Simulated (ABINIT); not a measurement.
NaNiO$_{2}$: hubbard response calculation (part 1 of 4)

System: NaNiO$_{2}$ (C2/m, 4 atoms in the cell).
Method: Kohn-Sham DFT of a periodic cell, LDA, DFT+U, JTH PAW LDA v2.0, spin-polarised (ABINIT 10.8.3).

The structure derives from an entry of the Crystallography Open Database.

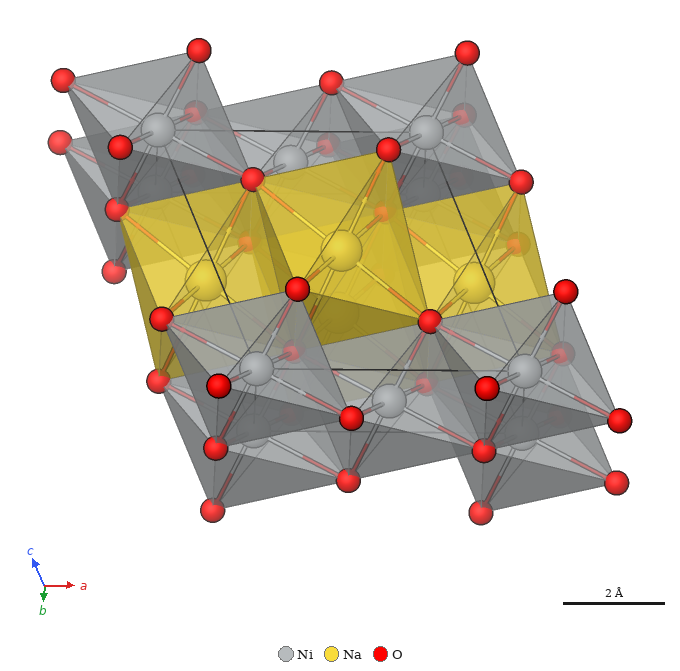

**Figure 1.** The input geometry (polyhedral view of the cell 2 times as large as that of the calculation, set on its symmetry axes, seen at an oblique angle; polyhedra are completed across the faces of the cell). An atom can appear more than once, as a periodic image.

Input file:
```
# Datasets
ndtset 3

# Pseudopotentials
pp_dirpath "./"
pseudos "Ni.LDA_PW-JTH.xml, Na.LDA_PW-JTH.xml, O.LDA_PW-JTH.xml"

# Structure
acell 3*1.0
rprim
     5.0361201221    -2.7023083582     0.0000000000
     5.0361201221     2.7023083582     0.0000000000
    -3.6994398490     0.0000000000     9.8946013358
ntypat 3
znucl 28 11 8
natom 4
typat 1 2 3 3
chkprim 0
chksymtnons 0
tolsym 1.0e-6
xred
            0.0            0.0            0.0
            1/2            1/2            1/2
   0.7220000000   0.7220000000   0.2050000000
   0.2780000000   0.2780000000   0.7950000000

# Plane-wave basis
ecut 41.0
pawecutdg 63.0

# k points
kptopt 2
ngkpt 6 6 2
nshiftk 1
shiftk 0.0 0.0 0.0

# Exchange and correlation
ixc 7

# Bands and occupations
nband 24
occopt 3
tsmear 0.00183747

# Spin
nsppol 2
spinat
     0.0000000000     0.0000000000     1.0000000000
     0.0000000000     0.0000000000     0.0000000000
     0.0000000000     0.0000000000     0.0000000000
     0.0000000000     0.0000000000     0.0000000000
nsym 1

# DFT+U
usepawu 1
lpawu 2 -1 -1
upawu 0.0 0.0 0.0 eV
jpawu 0.0 0.0 0.0 eV
dmatpuopt 2

# SCF cycle
nstep 120
tolvrs 1.0e-9

# Output
prteig 0
prtebands 0
prtden 0
prtwf 0

# Linear response
irdwfk 1
macro_uj 1
pawujat 1
pawujv1 -0.1 eV
pawujv2 0.05 eV
pawujv3 0.1 eV
```

File gs.abi:
```
# Pseudopotentials
pp_dirpath "./"
pseudos "Ni.LDA_PW-JTH.xml, Na.LDA_PW-JTH.xml, O.LDA_PW-JTH.xml"

# Structure
acell 3*1.0
rprim
     5.0361201221    -2.7023083582     0.0000000000
     5.0361201221     2.7023083582     0.0000000000
    -3.6994398490     0.0000000000     9.8946013358
ntypat 3
znucl 28 11 8
natom 4
typat 1 2 3 3
chkprim 0
chksymtnons 0
tolsym 1.0e-6
xred
            0.0            0.0            0.0
            1/2            1/2            1/2
   0.7220000000   0.7220000000   0.2050000000
   0.2780000000   0.2780000000   0.7950000000

# Plane-wave basis
ecut 41.0
pawecutdg 63.0

# k points
kptopt 2
ngkpt 6 6 2
nshiftk 1
shiftk 0.0 0.0 0.0

# Exchange and correlation
ixc 7

# Bands and occupations
nband 24
occopt 3
tsmear 0.00183747

# Spin
nsppol 2
spinat
     0.0000000000     0.0000000000     1.0000000000
     0.0000000000     0.0000000000     0.0000000000
     0.0000000000     0.0000000000     0.0000000000
     0.0000000000     0.0000000000     0.0000000000
nsym 1

# DFT+U
usepawu 1
lpawu 2 -1 -1
upawu 0.0 0.0 0.0 eV
jpawu 0.0 0.0 0.0 eV
dmatpuopt 2

# SCF cycle
nstep 120
tolvrs 1.0e-9

# Output
prteig 0
prtebands 0
prtden 0
```

Launch command:
```bash
mpirun --bind-to none -np 4 abinit gs.abi > log 2>&1
ln -s gso_WFK runi_DS1_WFK
ln -s gso_WFK runi_DS2_WFK
ln -s gso_WFK runi_DS3_WFK
mpirun --bind-to none -np 4 abinit run.abi > log 2>&1
lruj runo_DS1_LRUJ.nc runo_DS2_LRUJ.nc runo_DS3_LRUJ.nc > lruj.log 2>&1
```

What the program printed:
```
.Version 10.8.3 of ABINIT
 DATASET    1 : space group P1 (#  1); Bravais aP (primitive triclinic)
================================================================================
 Values of the parameters that define the memory need for DATASET  1.
     intxc =       0    ionmov =       0      iscf =      17    lmnmax =      18
     lnmax =       6     mgfft =      64  mpssoang =       3    mqgrid =    3536
     natom =       4  nloc_mem =       2    nspden =       2   nspinor =       1
    nsppol =       2      nsym =       1    n1xccc =       1    ntypat =       3
    occopt =       3   xclevel =       1
       mpw =        3385          nfft =       82944          nkpt =          40
 PAW method is used; the additional fine FFT grid is defined by:
   mgfftf=        80    nfftf =    162000
================================================================================
================================================================================

 DATASET    2 : space group P1 (#  1); Bravais aP (primitive triclinic)
================================================================================
 Values of the parameters that define the memory need for DATASET  2.
     intxc =       0    ionmov =       0      iscf =      17    lmnmax =      18
     lnmax =       6     mgfft =      64  mpssoang =       3    mqgrid =    3536
     natom =       4  nloc_mem =       2    nspden =       2   nspinor =       1
    nsppol =       2      nsym =       1    n1xccc =       1    ntypat =       3
    occopt =       3   xclevel =       1
       mpw =        3385          nfft =       82944          nkpt =          40
 PAW method is used; the additional fine FFT grid is defined by:
   mgfftf=        80    nfftf =    162000
================================================================================
================================================================================

 DATASET    3 : space group P1 (#  1); Bravais aP (primitive triclinic)
================================================================================
 Values of the parameters that define the memory need for DATASET  3.
     intxc =       0    ionmov =       0      iscf =      17    lmnmax =      18
     lnmax =       6     mgfft =      64  mpssoang =       3    mqgrid =    3536
     natom =       4  nloc_mem =       2    nspden =       2   nspinor =       1
    nsppol =       2      nsym =       1    n1xccc =       1    ntypat =       3
    occopt =       3   xclevel =       1
       mpw =        3385          nfft =       82944          nkpt =          40
 PAW method is used; the additional fine FFT grid is defined by:
   mgfftf=        80    nfftf =    162000
================================================================================
================================================================================

--------------------------------------------------------------------------------
------------- Echo of variables that govern the present computation ------------
--------------------------------------------------------------------------------
 -outvars: echo values of preprocessed input variables --------
            acell      1.0000000000E+00  1.0000000000E+00  1.0000000000E+00 Bohr
              amu      5.86900000E+01  2.29897680E+01  1.59994000E+01
         atvshift1      -0.00367   -0.00367   -0.00367   -0.00367   -0.00367
                        -0.00367   -0.00367   -0.00367   -0.00367   -0.00367
                         0.00000    0.00000    0.00000    0.00000    0.00000
                         0.00000    0.00000    0.00000    0.00000    0.00000
                         0.00000    0.00000    0.00000    0.00000    0.00000
                         0.00000    0.00000    0.00000    0.00000    0.00000
                         0.00000    0.00000    0.00000    0.00000    0.00000
                         0.00000    0.00000    0.00000    0.00000    0.00000
         atvshift2       0.00184    0.00184    0.00184    0.00184    0.00184
                         0.00184    0.00184    0.00184    0.00184    0.00184
                         0.00000    0.00000    0.00000    0.00000    0.00000
                         0.00000    0.00000    0.00000    0.00000    0.00000
                         0.00000    0.00000    0.00000    0.00000    0.00000
                         0.00000    0.00000    0.00000    0.00000    0.00000
                         0.00000    0.00000    0.00000    0.00000    0.00000
                         0.00000    0.00000    0.00000    0.00000    0.00000
         atvshift3       0.00367    0.00367    0.00367    0.00367    0.00367
                         0.00367    0.00367    0.00367    0.00367    0.00367
                         0.00000    0.00000    0.00000    0.00000    0.00000
                         0.00000    0.00000    0.00000    0.00000    0.00000
                         0.00000    0.00000    0.00000    0.00000    0.00000
                         0.00000    0.00000    0.00000    0.00000    0.00000
                         0.00000    0.00000    0.00000    0.00000    0.00000
                         0.00000    0.00000    0.00000    0.00000    0.00000
          chkprim           0
      chksymtnons           0
           diemix      4.50000000E-01
             ecut      4.10000000E+01 Hartree
           irdwfk           1
              ixc           7
           jdtset        1    2    3
           kptopt           2
         kptrlatt        6    0    0      0    6    0      0    0    2
          kptrlen      2.11271381E+01
            lpawu           2      -1      -1
         macro_uj        1
            natom           4
            nband          24
        natvshift        5
           ndtset           3
            ngfft          36      36      64
          ngfftdg          45      45      80
             nkpt          40
           nspden           2
           nsppol           2
            nstep         120
             nsym           1
           ntypat           3
           occopt           3
        pawecutdg      6.30000000E+01 Hartree
           pawujv1    -3.6749322176E-03 Hartree
           pawujv2     1.8374661088E-03 Hartree
           pawujv3     3.6749322176E-03 Hartree
           prtden           0
        prtebands           0
           prteig           0
            prtwf           0
            rprim      5.0361201221E+00 -2.7023083582E+00  0.0000000000E+00
                       5.0361201221E+00  2.7023083582E+00  0.0000000000E+00
                      -3.6994398490E+00  0.0000000000E+00  9.8946013358E+00
          spgroup           1
           spinat      0.0000000000E+00  0.0000000000E+00  1.0000000000E+00
                       0.0000000000E+00  0.0000000000E+00  0.0000000000E+00
                       0.0000000000E+00  0.0000000000E+00  0.0000000000E+00
                       0.0000000000E+00  0.0000000000E+00  0.0000000000E+00
           tolsym      1.00000000E-06
           tolvrs      1.00000000E-09
           tsmear      1.83747000E-03 Hartree
            typat      1  2  3  3
          usepawu           1
           useylm           1
           xangst      0.0000000000E+00  0.0000000000E+00  0.0000000000E+00
                       1.6861703682E+00 -3.8119998444E-17  2.6179987672E+00
                       3.4469398491E+00 -2.4597819761E-17  1.0733794945E+00
                      -7.4599112609E-02 -1.3522178684E-17  4.1626180398E+00
            xcart      0.0000000000E+00  0.0000000000E+00  0.0000000000E+00
                       3.1864001976E+00 -7.2036356979E-17  4.9473006679E+00
                       6.5137722873E+00 -4.6483142642E-17  2.0283932738E+00
                      -1.4097189207E-01 -2.5553214337E-17  7.8662080620E+00
             xred      0.0000000000E+00  0.0000000000E+00  0.0000000000E+00
                       5.0000000000E-01  5.0000000000E-01  5.0000000000E-01
                       7.2200000000E-01  7.2200000000E-01  2.0500000000E-01
                       2.7800000000E-01  2.7800000000E-01  7.9500000000E-01
            znucl       28.00000   11.00000    8.00000

================================================================================

 chkinp: Checking input parameters for consistency, jdtset=   1.

 chkinp: Checking input parameters for consistency, jdtset=   2.

 chkinp: Checking input parameters for consistency, jdtset=   3.

================================================================================
== DATASET  1 ==================================================================

--- !DatasetInfo
iteration_state: {dtset: 1, }
dimensions: {natom: 4, nkpt: 40, mband: 24, nsppol: 2, nspinor: 1, nspden: 2, mpw: 3385, }
cutoff_energies: {ecut:  41.0, pawecutdg:  63.0, }
electrons: {nelect:   3.90000000E+01, charge:   0.00000000E+00, occopt:   3.00000000E+00, tsmear:   1.83747000E-03, }
meta: {optdriver: 0, ionmov: 0, optcell: 0, iscf: 17, paral_kgb: 0, }
...

 Exchange-correlation functional for the present dataset will be:
  LDA: Perdew-Wang 92 LSD fit to Ceperley-Alder data - ixc=7
  J.P.Perdew and Y.Wang, PRB 45, 13244 (1992)

 Real(R)+Recip(G) space primitive vectors, cartesian coordinates (Bohr,Bohr^-1):
 R(1)=  5.0361201 -2.7023084  0.0000000  G(1)=  0.0992828 -0.1850270  0.0371203
 R(2)=  5.0361201  2.7023084  0.0000000  G(2)=  0.0992828  0.1850270  0.0371203
 R(3)= -3.6994398  0.0000000  9.8946013  G(3)=  0.0000000  0.0000000  0.1010652
 Unit cell volume ucvol=  2.6931422E+02 bohr^3
 Angles (23,13,12)=  1.07974207E+02  1.07974207E+02  5.64347117E+01 degrees

 Coarse grid specifications (used for wave-functions):

 getcut: wavevector=  0.0000  0.0000  0.0000  ngfft=  36  36  64
         ecut(hartree)=     41.000   => boxcut(ratio)=   2.10251

 Fine grid specifications (used for densities):

 getcut: wavevector=  0.0000  0.0000  0.0000  ngfft=  45  45  80
         ecut(hartree)=     63.000   => boxcut(ratio)=   2.11989

--- Pseudopotential description ------------------------------------------------
- pspini: atom type   1  psp file is ./Ni.LDA_PW-JTH.xml
 Pseudopotential format is: paw10
 basis_size (lnmax)=  6 (lmn_size= 18), orbitals=   0   0   1   1   2   2
 Spheres core radius: rc_sph= 1.81432190
 Shapefunction is SIN type: shapef(r)=[sin(pi*r/rshp)/(pi*r/rshp)]**2
 Radius for shape functions =  1.60094920
 Compensation charge density is not taken into account in XC energy/potential

- pspini: atom type   2  psp file is ./Na.LDA_PW-JTH.xml
 Pseudopotential format is: paw10
 basis_size (lnmax)=  4 (lmn_size=  8), orbitals=   0   0   1   1
 Spheres core radius: rc_sph= 1.60198715
 Shapefunction is SIN type: shapef(r)=[sin(pi*r/rshp)/(pi*r/rshp)]**2
 Radius for shape functions =  1.40530451
 Compensation charge density is not taken into account in XC energy/potential

- pspini: atom type   3  psp file is ./O.LDA_PW-JTH.xml
 Pseudopotential format is: paw10
 basis_size (lnmax)=  4 (lmn_size=  8), orbitals=   0   0   1   1
 Spheres core radius: rc_sph= 1.41465230
 Shapefunction is SIN type: shapef(r)=[sin(pi*r/rshp)/(pi*r/rshp)]**2
 Radius for shape functions =  1.20231231
 Compensation charge density is not taken into account in XC energy/potential

   1.88434579E+03                                ecore*ucvol(ha*bohr**3)
--------------------------------------------------------------------------------

-inwffil : will read wavefunctions from disk file runi_DS1_WFK

 ******************************************
 DFT+U Method used: FLL
 ******************************************

================================================================================

--- !BeginCycle
iteration_state: {dtset: 1, }
solver: {iscf: 17, nstep: 120, nline: 4, wfoptalg: 10, }
tolerances: {tolvrs: 1.00E-09, }
...

     iter   Etot(hartree)      deltaE(h)  residm     nres2   difmagsph maxmagsph
 ETOT  1  -251.38015363453    -2.514E+02 1.441E-04 7.875E-02 6.905E-01 6.905E-01
 ETOT  2  -251.38023696643    -8.333E-05 1.173E-04 2.580E-01 1.305E-02 7.036E-01
 ETOT  3  -251.38010808455     1.289E-04 2.981E-04 1.106E-03 8.272E-03 6.953E-01
 ETOT  4  -251.38011264766    -4.563E-06 1.179E-04 5.709E-04 4.893E-05 6.953E-01
 ETOT  5  -251.38011234230     3.054E-07 2.472E-04 3.440E-04 5.236E-05 6.952E-01
 ETOT  6  -251.38011213858     2.037E-07 1.103E-04 2.165E-05 1.158E-04 6.953E-01
 ETOT  7  -251.38011213530     3.277E-09 2.810E-04 3.405E-06 1.343E-05 6.953E-01
 ETOT  8  -251.38011213538    -8.643E-11 1.090E-04 7.150E-07 1.415E-05 6.953E-01
 ETOT  9  -251.38011213583    -4.472E-10 2.598E-04 4.729E-07 1.027E-05 6.953E-01
 ETOT 10  -251.38011213591    -7.429E-11 9.650E-05 1.457E-07 6.086E-06 6.953E-01
 ETOT 11  -251.38011213604    -1.294E-10 2.310E-04 2.468E-08 4.417E-06 6.953E-01
 ETOT 12  -251.38011213612    -8.140E-11 1.733E-04 5.671E-09 2.202E-06 6.953E-01
 ETOT 13  -251.38011213615    -3.709E-11 1.972E-04 1.379E-09 1.306E-07 6.953E-01
 ETOT 14  -251.38011213616    -7.361E-12 8.909E-05 2.093E-10 2.746E-07 6.953E-01

 At SCF step   14       nres2   =  2.09E-10 < tolvrs=  1.00E-09 =>converged.

 Cartesian components of stress tensor (hartree/bohr^3)
  sigma(1 1)=  3.44277806E-04  sigma(3 2)=  5.27849378E-12
  sigma(2 2)=  4.37045988E-04  sigma(3 1)=  7.69036905E-05
  sigma(3 3)=  4.79560811E-04  sigma(2 1)=  4.19188466E-12

--- !ResultsGS
iteration_state: {dtset: 1, }
comment   : Summary of ground state results
lattice_vectors:
- [  5.0361201,  -2.7023084,   0.0000000, ]
- [  5.0361201,   2.7023084,   0.0000000, ]
- [ -3.6994398,   0.0000000,   9.8946013, ]
lattice_lengths: [   5.71533,    5.71533,   10.56357, ]
lattice_angles: [107.974, 107.974,  56.435, ] # degrees, (23, 13, 12)
lattice_volume:   2.6931422E+02
convergence: {deltae: -7.361E-12, res2:  2.093E-10, residm:  8.909E-05, diffor: null, }
etotal    :  -2.51380112E+02
entropy   :   0.00000000E+00
fermie    :   1.76597940E-01
cartesian_stress_tensor: # hartree/bohr^3
- [  3.44277806E-04,   4.19188466E-12,   7.69036905E-05, ]
- [  4.19188466E-12,   4.37045988E-04,   5.27849378E-12, ]
- [  7.69036905E-05,   5.27849378E-12,   4.79560811E-04, ]
pressure_GPa:  -1.2366E+01
xred      :
- [  0.0000E+00,   0.0000E+00,   0.0000E+00, Ni]
- [  5.0000E-01,   5.0000E-01,   5.0000E-01, Na]
- [  7.2200E-01,   7.2200E-01,   2.0500E-01,  O]
- [  2.7800E-01,   2.7800E-01,   7.9500E-01,  O]
cartesian_forces: # hartree/bohr
- [ -1.05673401E-08,   3.51333336E-10,  -3.64376939E-08, ]
- [  9.60462460E-09,   1.79742594E-09,   3.44500522E-08, ]
- [ -6.44994483E-03,  -2.69514408E-09,  -2.74599684E-02, ]
- [  6.44994580E-03,   5.46384805E-10,   2.74599704E-02, ]
force_length_stats: {min:   3.58090164E-08, max:   2.82073000E-02, mean:   1.41036679E-02, }
...

 Integrated electronic and magnetization densities in atomic spheres:
 ------------------------------------------------------------------------------------------------------------
 Radius=ratsph(iatom), smearing ratsm=  0.0000. Diff(up-dn)=approximate z local magnetic moment.
    Atom    Radius    up_density   dn_density  Total(up+dn)  Diff(up-dn)
    1 Ni   1.81432     8.209242     7.513928     15.723169     0.695314
    2 Na   1.60199     3.816367     3.814084      7.630451     0.002283
    3  O   1.41465     2.290018     2.171734      4.461753     0.118284
    4  O   1.41465     2.290018     2.171734      4.461753     0.118284
```

Run time: the ABINIT run behind this (4 atoms in its input) took 5 min on 4 MPI ranks of Arm Neoverse V2. The host was shared with other jobs.
